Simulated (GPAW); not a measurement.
Consider YB2 (P6/mmm).

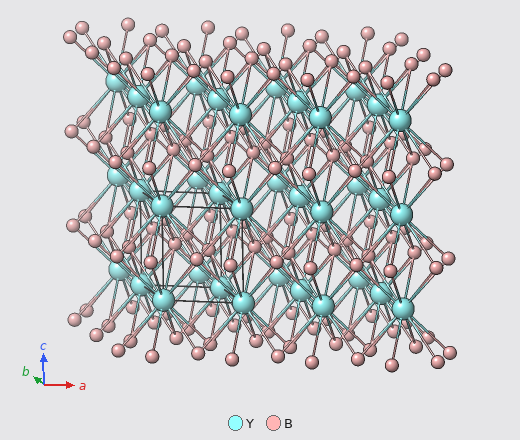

The structure (yttrium teal, boron pink). 3×2×2 cells are drawn. Some periodic images of atoms are drawn too.

```cif
data_structure
_symmetry_space_group_name_H-M 'P 1'
_symmetry_Int_Tables_number 1
_cell_length_a 3.3042
_cell_length_b 3.3042
_cell_length_c 3.8465
_cell_angle_alpha 90.000
_cell_angle_beta 90.000
_cell_angle_gamma 120.000
_cell_volume 36.37
loop_
_atom_site_label
_atom_site_type_symbol
_atom_site_fract_x
_atom_site_fract_y
_atom_site_fract_z
_atom_site_occupancy
Y1 Y 0.00000 0.00000 0.00000 1
B2 B 0.66667 0.33333 0.50000 1
B3 B 0.33333 0.66667 0.50000 1
```

Absorber: atom 2, with 3 B at 1.91 Å (trigonal planar, site symmetry -6m2). Method: GPAW, LDA, excited-electron core hole (neutral cell), 18-atom cell with 5.7 Å between holes, 6×6×4 k points, dipole transitions, Gaussian full width 0.9 eV up to 4 eV, rising linearly to 3.5 eV at 25 eV.

Q: Predict the near-edge structure at the B K edge.

Main maxima up to 24 eV above the zero (height): 2.6 eV (0.99), 6.7 eV (2.14) and 23.3 eV (0.76). A K edge sees empty p states on the absorber. The total-energy difference is 189.91 eV. One term is added: -5.56 eV, since the hole is spin-paired here and a spin-polarised one costs that much less in the free atom (computed apart). The photon energy is then 184.35 eV. The functional leaves an error in such absolute values: in the free atom LDA prices this hole 2.2 eV below PBE (computed apart), and PBE is itself good to a few eV.

The B K spectrum (energy from the lowest empty level; intensity scaled to a mean of 1 over the first 20 eV; polarised curves are means over the symmetry-equivalent atoms):

```csv
E (eV),isotropic,ε ⊥ c,ε ∥ c
-2.0,0.00,0.00,0.00
-0.5,0.03,0.02,0.06
1.0,0.22,0.13,0.39
2.5,0.98,0.69,1.56
4.0,0.98,1.12,0.70
5.5,1.69,1.55,1.98
7.0,2.08,1.96,2.33
8.5,1.68,1.88,1.28
10.0,1.68,2.14,0.75
11.5,1.17,1.35,0.80
13.0,0.87,1.07,0.47
14.5,0.67,0.83,0.35
16.0,0.53,0.55,0.47
17.5,0.38,0.30,0.56
19.0,0.37,0.23,0.65
20.5,0.48,0.34,0.74
22.0,0.68,0.57,0.90
23.5,0.76,0.69,0.91
25.0,0.64,0.60,0.73
26.5,0.48,0.46,0.50
28.0,0.44,0.46,0.41
29.5,0.49,0.48,0.51
31.0,0.50,0.44,0.63
```

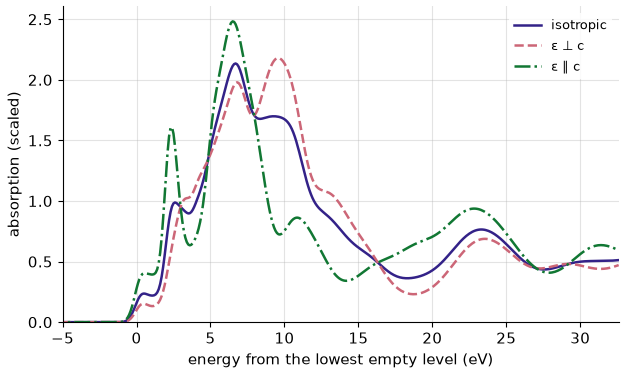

The B K edge.

The holes are only 5.7 Å apart, so the shape is probably not converged with cell size; no larger cell was run here. The structure is a published determination, not relaxed.

Measured cost of the runs behind these results (GPAW, LDA, YB2, cutoff 430 eV), all on 4 MPI ranks of Intel Xeon Platinum 8375C at 2.90GHz (Ice Lake), shared host:

| run | atoms | k-mesh | spectrum's k-mesh | empty bands | core hole | wall time |
| --- | --- | --- | --- | --- | --- | --- |
| SCF | 3 | 9×9×7 | – | – | – | 5.2 s |
| core-level spectrum | 18 | 5×5×3 | 6×6×4 | 163 | XCH | 5.8 min |

[Banner, clock and machine lines of the logs are left out without a mark of their own.]

[Logs are printed without paths, hosts, clocks, repeated set-up lines and the standing remarks that a program may print on its own settings, such as how far it seeks lower states.]

[Hosts, paths, dates, database ids (printed as entryN), source tags and the programs' standing remarks are cut or masked in the printed files.]

[Lists of maxima count a maximum above −3 eV only where it reaches 4 % of the highest in the window and stands out from its surroundings by 2 % of it (1.5 % where it reaches 55 %); shoulders and weaker maxima are passed over, and of the rest the first, up to two pre-edge ones and the few strongest are named.]
